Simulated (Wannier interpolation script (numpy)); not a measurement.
# Spin Hall conductivity of ZrTi by two programs

ZrTi, hexagonal, space group P6̄m2 (No. 187), a = 3.109 Å and c = 4.920 Å. The same cell went through two programs with PBE and spin–orbit coupling: the unnamed code with PAW potentials and a cutoff of 420 eV, Quantum ESPRESSO with norm-conserving potentials and 966 eV. Both sets of Wannier functions (5 × 5 × 3 k-points) were summed by one script, so the plot compares the states and their Wannier functions, not the sum. σ^z_xy is the flow along x of spin along z, driven by a field along y. Values are in (ħ/e) S/cm and double in the other common unit, ħ/2e. Here x lies along a and z along c.

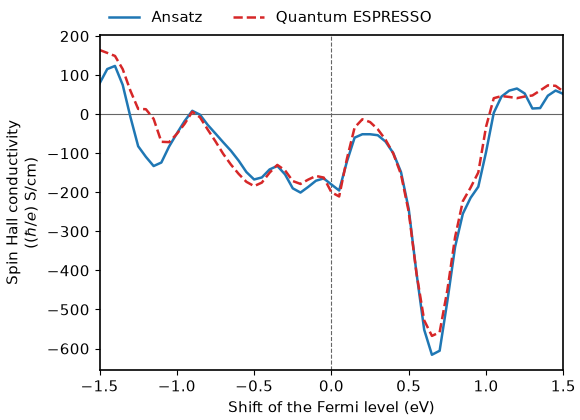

At the Fermi level the spin Hall conductivity σ^z_xy is −180 with the unnamed code and −200 (ħ/e) S/cm with Quantum ESPRESSO. Over the range shown the curves lie at most 122 (ħ/e) S/cm apart, at −1.20 eV, or 20 % of the largest value. Impurity scattering (skew scattering, side jump) isn't included. Whether ZrTi takes this structure at room conditions isn't tested here.

Values given without a source come from calculations.

Wall times in the study that this comes from, which may hold more runs than are used here (PBE, spin-orbit, ZrTi, 2 atoms), on shared hosts:

| program | run | k-mesh | cutoff | hardware | wall time |
| --- | --- | --- | --- | --- | --- |
| Wannier interpolation script | sums over meshes up to 75×75×45 | 5×5×3 | 420 eV | 2 threads of Arm Neoverse N1 | 2.5 min |
| Quantum ESPRESSO's pw.x | SCF | 8×8×4 | 966 eV | 2 MPI ranks of Arm Neoverse N1 | 1.9 min |
| Quantum ESPRESSO's pw.x | states at fixed density | 5×5×3 | 966 eV | 2 MPI ranks of Arm Neoverse N1 | 6.4 min |
| Wannier interpolation script | sums over meshes up to 75×75×45 | 5×5×3 | 966 eV | 2 threads of Arm Neoverse N1 | 2.1 min |

Each time is that of one step. Some steps read the files of earlier runs, which need not all be listed here.
